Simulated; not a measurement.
# V on the In site in InP: how the atoms around it move

V on the In site in InP, a crystal with space group F4̄3m: charge state +1, in a supercell of 64 atoms whose total spin moment was set to 1 μB. The atoms were relaxed with PBE.

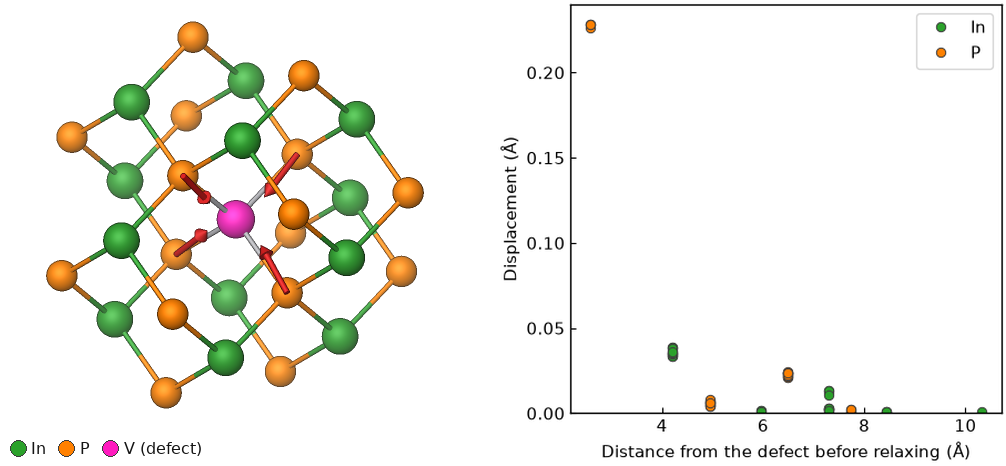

Left: the surroundings of the defect before relaxing, with arrows 7 times as long as the displacements. Right: how far each other atom moves.

The nearest neighbours of the V atom are four P. Their distance from it shrinks from 2.58 to 2.35 Å on average. The largest displacement of another atom is 0.23 Å; beyond 6.0 Å, half the shortest distance between a defect and its periodic image, no atom moves by more than 0.03 Å.

The run (relaxation of atoms, PBE, spin-polarised, VIn31P32, 64 atoms, charge +1, k-mesh 1×1×1, cutoff 420 eV) took 12 min on 2 threads of Arm Neoverse V2, shared host.
